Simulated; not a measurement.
# The valence band of MoTe2 as photoemission sees it, part 3 of 4

Wanted: projected DOS of MoTe2, weighted into photoemission and X-ray emission spectra, at several levels of theory.

DFT, PBEsol, plane-wave PAW, default files, scalar-relativistic (the session's first sound run).

So far. Step 2 (Self-consistent run, DOS and bands): At this level the gap is 0.69 eV on the path.

### Step 5. With RPBE

This step: DFT, RPBE, plane-wave PAW, default files, scalar-relativistic.

The run is repeated with RPBE on the same cell, to see how much the levels hang on the functional.

input.yaml reads:

```yaml
crystal:
  lattice:
    - [3.5182, 0.0, 0.0]
    - [-1.7591, 3.0468505756, 0.0]
    - [0.0, 0.0, 13.9736]
  atoms:
    - { symbol: Te, position: [0.6666666667, 0.3333333333, 0.379] }
    - { symbol: Te, position: [0.3333333333, 0.6666666667, 0.879] }
    - { symbol: Te, position: [0.6666666667, 0.3333333333, 0.121] }
    - { symbol: Te, position: [0.3333333333, 0.6666666667, 0.621] }
    - { symbol: Mo, position: [0.6666666667, 0.3333333333, 0.75] }
    - { symbol: Mo, position: [0.3333333333, 0.6666666667, 0.25] }
kpoints:
  mp_grid: { grid: [12, 12, 2] }
  band_path:
    path:
      - [[0.0, 0.0, 0.0], [0.5, 0.0, 0.0], [0.333333, 0.333333, 0.0], [0.0, 0.0, 0.0], [0.0, 0.0, 0.5], [0.5, 0.0, 0.5], [0.333333, 0.333333, 0.5], [0.0, 0.0, 0.5]]
      - [[0.5, 0.0, 0.5], [0.5, 0.0, 0.0]]
      - [[0.333333, 0.333333, 0.5], [0.333333, 0.333333, 0.0]]
    npoints: 10
scf:
  occupations: { method: fermi_dirac, width: 0.02 }
  n_extra_bands: 16
hamiltonian:
  xc: rpbe
  pseudopotentials: { kind: paw }
output:
  forces: true
  stress: true
  dos:
    projected: true
    de: 0.05
    e_range: [-30, 12]
    nscf_kmesh: { grid: [18, 18, 4] }
  fatbands: true
```

Run with:

```console
> dft run input.yaml --threads 4 --pin off --max-ram 8192MiB --backend cpu --events-out ev --progress --plain --runs-dir out
```

Numbers of over 12 decimals in the logs are rounded to 6 here.

The program printed:

```text
[...]
Crystal: 6 atoms, lattice volume = 149.789 Å³
Basis set: ecut = 420 eV, 2909 PW (Γ), exchange–correlation on 48×48×192 points (8 copies of the dense FFT grid, shifted against one another)
Bands: 62, of which v1, the nominal top of the filled ones, is band 46 counted from 1 (45 counted from 0)
Symmetry: 24 space group operations
[...]
k-points: 38 of 288
[...]
SCF iter   1: F=—  HF=-37882.686243 eV  |F-HF|=—  |Δ(HF+E_count)|=         —  Δρ=4.51e-3  dr2=1.16e-2  ethr=1.77e-3  ⟨swp⟩=6.9  Hψ=9646  notcnv=0  defer=59
[...]
SCF iter   7: F=-37882.701359 eV  HF=-37882.701359 eV  |F-HF|=3.08e-9  |Δ(HF+E_count)|=   3.50e-7  Δρ=3.26e-6  dr2=1.71e-8  ethr=1.09e-10  ⟨swp⟩=11.9  Hψ=11292  notcnv=0
SCF 1 converged in 7 iterations: F = -37882.701359 eV  dr2 = 1.71e-8
[...]
SCF converged after 7 iterations
Free energy (F): -37882.701359 eV
[...]
Internal energy: -37882.701359 eV  (E = F + TS)
E sigma→0 (E₀):  -37882.701359 eV
Fermi energy:    12.941512 eV
[...]
--- Forces (eV/Å), atoms counted from 1 ---
  atom   1  Te    -0.00000000    -0.00000000     0.25850983
  atom   2  Te     0.00000000     0.00000000     0.25850983
  atom   3  Te     0.00000000    -0.00000000    -0.25850983
  atom   4  Te     0.00000000     0.00000000    -0.25850983
  atom   5  Mo     0.00000000    -0.00000000     0.00000000
  atom   6  Mo     0.00000000     0.00000000     0.00000000
  max |Σ_I F_I| component: 1.11e-16 eV/Å
--- Stress (GPa, compression-positive) ---
        4.596527      -0.000000       0.000000
        0.000000       4.596527       0.000000
        0.000000       0.000000       5.466529
  P = ⅓ Tr σ = 4.8865 GPa (48.865 kbar)
--- Band table (eV; the first three rows and the last of 38) ---
  k-point 0: bands = [... 42 lower, 11.5615, 11.5615, 12.2424, 12.5721, 15.4800, 15.4800, 15.6132, 15.6132, ... 12 higher]
  k-point 1: bands = [... 42 lower, 11.5439, 11.5439, 12.4894, 12.4894, 15.5180, 15.5180, 15.5180, 15.5180, ... 12 higher]
  k-point 2: bands = [... 42 lower, 11.5387, 11.5601, 12.4317, 12.4716, 15.1253, 15.2318, 15.2713, 15.4013, ... 12 higher]
  k-point 37: bands = [... 42 lower, 10.5747, 10.5747, 12.3749, 12.3749, 13.5646, 13.5646, 14.2175, 14.2175, ... 12 higher]
```

The job ended after 26 s (4 threads of Arm Neoverse V2, shared host; peak memory 0.8 GiB).

This step gave:

* free energy: -37882.7014 eV
* Fermi energy: 12.94 eV
* pressure: 4.887 GPa
* gap on the k-mesh: 0.7845 eV
* share of occupied states in no projected shell: 0.0109 of the occupied states in the window
* gap on the path: 0.7347 eV
* least direct gap on the path: 1.044 eV
* valence top on path: 0 eV

Electronic bands along the path, in eV, zero at the valence-band maximum; v1 is the highest filled band, c1 the lowest empty one:

```
    point     v4     v3     v2     v1    c1    c2    c3    c4
        Γ  -1.01  -1.01  -0.33   0.00  2.91  2.91  3.04  3.04
        M  -1.01  -0.95  -0.60  -0.31  1.27  1.33  1.48  1.80
        K  -1.84  -1.84  -0.29  -0.06  0.99  0.99  1.19  2.18
        Γ  -1.01  -1.01  -0.33   0.00  2.91  2.91  3.04  3.04
        A  -1.03  -1.03  -0.08  -0.08  2.95  2.95  2.95  2.95
        L  -0.96  -0.96  -0.46  -0.46  1.30  1.30  1.66  1.66
        H  -2.00  -2.00  -0.20  -0.20  0.99  0.99  1.65  1.65
        A  -1.03  -1.03  -0.08  -0.08  2.95  2.95  2.95  2.95
jump to L  -0.96  -0.96  -0.46  -0.46  1.30  1.30  1.66  1.66
        M  -1.01  -0.95  -0.60  -0.31  1.27  1.33  1.48  1.80
jump to H  -2.00  -2.00  -0.20  -0.20  0.99  0.99  1.65  1.65
        K  -1.84  -1.84  -0.29  -0.06  0.99  0.99  1.19  2.18
```

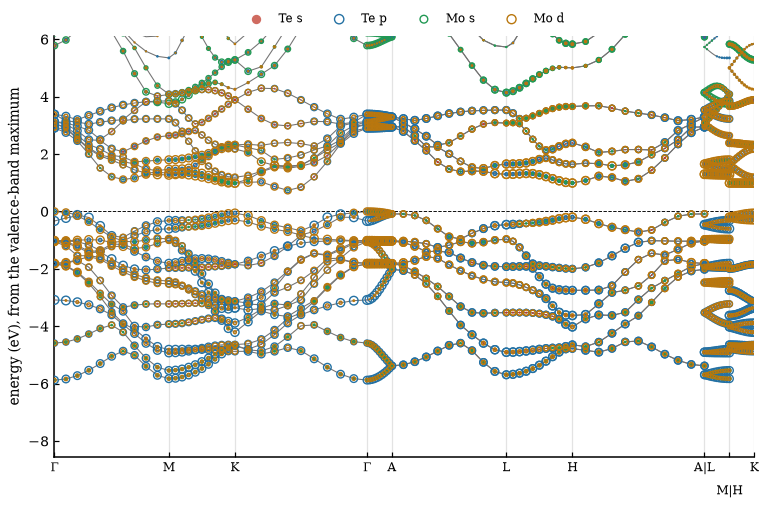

Electronic bands along the path; dots are coloured as in the legend, and their area grows with the weight.

The DOS has structure finer than the step of the table below, so its rows give means over 2 eV, whole bins alone (the curve runs from -14.5 to 6.89 eV). Peaks (eV: height): total -4.8: 8.42, -1.9: 8.97, -1.4: 8.50, 1.6: 11.4; Te 5p -4.8: 6.08, -3.3: 4.17, -1.9: 5.01, 3.2: 4.08; Mo 4d -1.4: 3.98, -1.0: 4.28, -0.5: 4.09, 1.6: 7.94; Te 5s -10.6: 5.53; Mo 5s -12.6: 0.355, 1.6: 0.333, 5.1: 0.627, 6.7: 0.650.

* holds the states left over by the projection beside any projected weight of its own. DOS against E, zero at the valence-band maximum; means over each step; values in states/eV/cell:

```
E (eV)  total   Te 5p   Mo 4d   Te 5s   Mo 5s   Mo 5p*    Te 4d
   -12   2.03   0.120  0.0788    1.56   0.262   0.0134   1.8e-4
   -10   1.97  0.0575   0.219    1.65  0.0289   0.0112   2.0e-4
    -8      0       0       0       0       0        0        0
    -6  0.874   0.629   0.143  0.0233  0.0692  0.00922   3.1e-4
    -4   4.76    3.14    1.22   0.191   0.135   0.0654  0.00217
    -2   6.19    3.24    2.64   0.140  0.0448    0.121  0.00330
     0   2.31   0.894    1.31  0.0371  0.0215   0.0472   7.3e-4
     2   5.69    2.02    3.24   0.129  0.0728    0.226  0.00221
     4   2.83    1.21   0.852  0.0873   0.290    0.389  0.00102
```

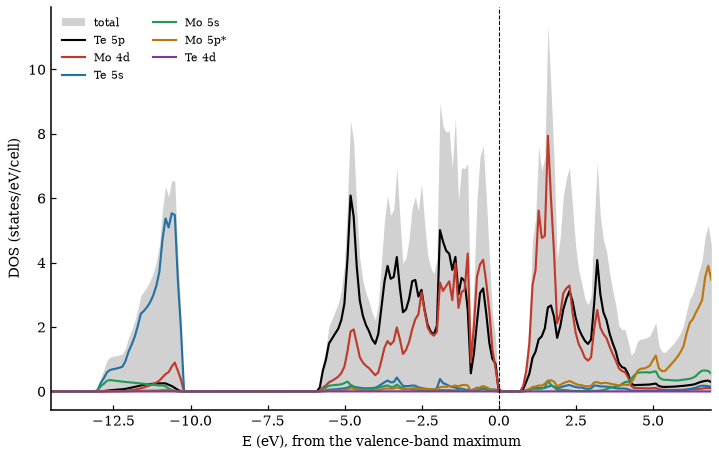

DOS, plotted against E.

The two runs compared:

```
                         quantity  this run  base run  difference
             gap on the path (eV)    0.7347    0.6851      0.0496
least direct gap on the path (eV)    1.0436     1.038     0.00560
           gap on the k-mesh (eV)   0.78446   0.73700      0.0475
```

One result that differs is the gap on the path, 0.735 eV against 0.685 eV.

At this level the gap is 0.73 eV on the path.

### Step 6. With r²SCAN

This step: DFT, r2SCAN, plane-wave PAW, default files, scalar-relativistic.

The run is repeated with r²SCAN on the same cell, to see how much the levels hang on the functional.

Edit input.yaml of step 5 so:

```diff
@@ -24,3 +24,3 @@
 hamiltonian:
-  xc: rpbe
+  xc: r2scan
   pseudopotentials: { kind: paw }
```

The program printed:

```text
[...]
Crystal: 6 atoms, lattice volume = 149.789 Å³
Basis set: ecut = 500 eV, 3795 PW (Γ), exchange–correlation on 108×108×432 points (64 copies of the dense FFT grid, shifted against one another)
Bands: 62, of which v1, the nominal top of the filled ones, is band 46 counted from 1 (45 counted from 0)
Symmetry: 24 space group operations
[...]
k-points: 38 of 288
[...]
SCF iter   1: F=—  HF=-37916.159188 eV  |F-HF|=—  |Δ(HF+E_count)|=         —  Δρ=8.63e-3  dr2=2.12e-1  dr2_τ=3.93e-2  ethr=1.77e-3  ⟨swp⟩=6.9  Hψ=9779  notcnv=0  defer=48
[...]
SCF iter   7: F=-37916.226101 eV  HF=-37916.226101 eV  |F-HF|=1.23e-8  |Δ(HF+E_count)|=   5.58e-7  Δρ=4.50e-6  dr2=2.63e-8  dr2_τ=2.36e-9  ethr=1.09e-10  ⟨swp⟩=11.8  Hψ=12070  notcnv=0
SCF 1 converged in 7 iterations: F = -37916.226101 eV  dr2 = 2.63e-8
[...]
SCF converged after 7 iterations
Free energy (F): -37916.226101 eV
[...]
Internal energy: -37916.226101 eV  (E = F + TS)
E sigma→0 (E₀):  -37916.226101 eV
Fermi energy:    12.798249 eV
[...]
--- Forces (eV/Å), atoms counted from 1 ---
  atom   1  Te     0.00000000    -0.00000000    -0.07796249
  atom   2  Te     0.00000000     0.00000000    -0.07796249
  atom   3  Te     0.00000000    -0.00000000     0.07796249
  atom   4  Te    -0.00000000     0.00000000     0.07796249
  atom   5  Mo     0.00000000    -0.00000000     0.00000000
  atom   6  Mo    -0.00000000     0.00000000     0.00000000
  max |Σ_I F_I| component: 1.39e-17 eV/Å
--- Stress (GPa, compression-positive) ---
        2.469224       0.000000       0.000000
        0.000000       2.469224       0.000000
        0.000000       0.000000       1.771560
  P = ⅓ Tr σ = 2.2367 GPa (22.367 kbar)
--- Band table (eV; the first three rows and the last of 38) ---
  k-point 0: bands = [... 42 lower, 11.2853, 11.3170, 11.9679, 12.3865, 15.4034, 15.4034, 15.5406, 15.5406, ... 12 higher]
  k-point 1: bands = [... 42 lower, 11.2664, 11.2664, 12.2825, 12.2825, 15.4430, 15.4430, 15.4430, 15.4430, ... 12 higher]
  k-point 2: bands = [... 42 lower, 11.2584, 11.3428, 12.1661, 12.2817, 15.0666, 15.1793, 15.2098, 15.3574, ... 12 higher]
  k-point 37: bands = [... 42 lower, 10.2336, 10.2336, 12.1850, 12.1850, 13.4545, 13.4545, 14.1317, 14.1317, ... 12 higher]
```

Elapsed: 45 s, on 4 threads; peak memory 1.1 GiB; 3 min of CPU time.

This step gave:

| Item | Value |
| --- | --- |
| free energy | -37916.2261 eV |
| Fermi energy | 12.80 eV |
| pressure | 2.237 GPa |
| gap on the k-mesh | 0.8711 eV |
| share of occupied states in no projected shell | 0.0108 of the occupied states in the window |
| gap on the path | 0.8207 eV |
| least direct gap on the path | 1.126 eV |

Electronic bands along the path, in eV, zero at the valence-band maximum; v1 is the highest filled band, c1 the lowest empty one:

```
    point     v4     v3     v2     v1    c1    c2    c3    c4
        Γ  -1.10  -1.07  -0.42   0.00  3.02  3.02  3.15  3.15
        M  -1.05  -1.00  -0.71  -0.41  1.35  1.42  1.58  1.91
        K  -1.99  -1.99  -0.29  -0.07  1.06  1.06  1.28  2.30
        Γ  -1.10  -1.07  -0.42   0.00  3.02  3.02  3.15  3.15
        A  -1.12  -1.12  -0.10  -0.10  3.06  3.06  3.06  3.06
        L  -1.01  -1.01  -0.56  -0.56  1.38  1.38  1.76  1.76
        H  -2.15  -2.15  -0.20  -0.20  1.07  1.07  1.75  1.75
        A  -1.12  -1.12  -0.10  -0.10  3.06  3.06  3.06  3.06
jump to L  -1.01  -1.01  -0.56  -0.56  1.38  1.38  1.76  1.76
        M  -1.05  -1.00  -0.71  -0.41  1.35  1.42  1.58  1.91
jump to H  -2.15  -2.15  -0.20  -0.20  1.07  1.07  1.75  1.75
        K  -1.99  -1.99  -0.29  -0.07  1.06  1.06  1.28  2.30
```

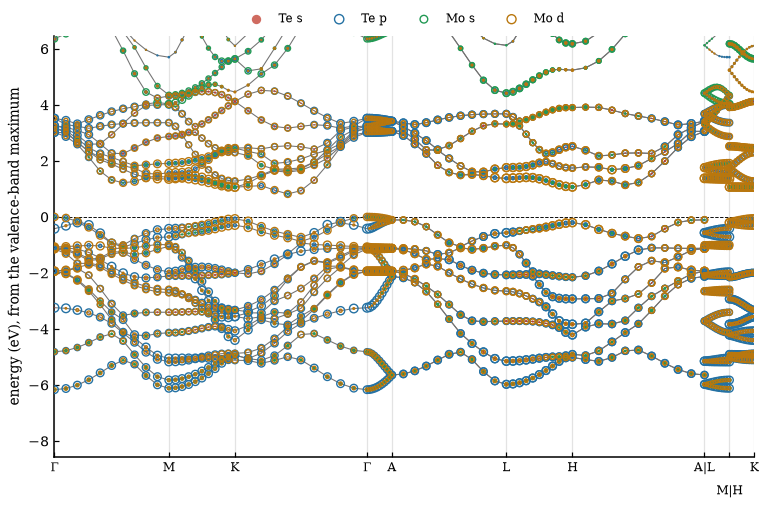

Electronic bands along the path; dots are coloured as in the legend, and their area grows with the weight.

Maxima picked by a test of local sharpness, so broad peaks and shoulders can be missing; peaks within 0.45 eV of a curve's cut are left out. Valence peaks, by row:

```
photon energy (eV)  binding energy (eV)  height (% of the maximum within 13 eV)  main shell  its share (%)
              21.2                4.995                                   64.69       Te 5p           52.7
              21.2                3.545                                   63.98       Mo 4d          54.69
              21.2                2.745                                   76.91       Mo 4d          67.08
              21.2                1.745                                     100       Mo 4d           66.6
              21.2               0.6448                                    88.7       Mo 4d          78.74
              40.8                11.04                                   22.66       Mo 4d          76.81
              40.8                4.945                                   52.56       Mo 4d          76.72
              40.8                3.495                                   56.93       Mo 4d          81.35
              40.8                2.695                                   77.52       Mo 4d          88.42
              40.8                1.645                                     100       Mo 4d          88.28
              40.8               0.6448                                   98.65       Mo 4d          93.05
               150                11.14                                   96.06       Te 5s          84.43
               150                4.995                                      63       Mo 4d          50.46
               150                3.545                                   66.37       Mo 4d          54.89
               150                2.745                                   77.29       Mo 4d          69.52
               150                1.745                                     100       Mo 4d          69.36
               150               0.6448                                   89.92       Mo 4d          80.88
              1487                11.14                                   88.97       Te 5s          86.98
              1487                4.995                                    75.6       Te 5p           67.5
              1487                3.545                                   73.77       Te 5p           58.6
              1487                2.795                                   76.88       Te 5p          50.23
              1487                1.795                                     100       Te 5p          50.35
              1487               0.6448                                    78.4       Mo 4d          61.55
              8048                11.19                                     100       Te 5s          96.96
              8048                4.995                                   40.61       Te 5p          85.92
              8048                3.595                                   39.27       Te 5p          75.72
              8048                2.945                                   34.05       Te 5p           79.5
              8048                1.845                                   43.12       Te 5p          80.14
              8048               0.6448                                   25.51       Te 5p          75.35
```

Spectra as before, but with a recipe of its own (widths, and in some runs the light), which changes peak heights and what is resolved: Gaussian 0.3 eV, Lorentzian 0.2 eV plus 0 times the binding energy, unpolarised light, analyser at 90°, Fermi edge at 300 K; some photon energies differ too.

The two runs compared:

```
                         quantity  this run  base run  difference
             gap on the path (eV)    0.8207    0.6851       0.136
least direct gap on the path (eV)    1.1261     1.038      0.0881
           gap on the k-mesh (eV)   0.87105   0.73700       0.134
```

One result that differs is the gap on the path, 0.821 eV against 0.685 eV.

At this level the gap is 0.82 eV on the path.

[end of part 3 of 4]

[Logs are printed without paths, hosts, clocks, repeated set-up lines and the standing remarks that a program may print on its own settings, such as how far it seeks lower states.]

[Hosts, paths, dates, database ids (printed as entryN), source tags and the programs' standing remarks are cut or masked in the printed files.]

[Maps of the electrostatic potential energy from the program leave out the sawtooth potential of an applied field or a dipole correction, so their vacuum need not be flat; work functions include it.]

[Peak lists hold at most the 14 tallest peaks of each spectrum; further lines can be left out.]
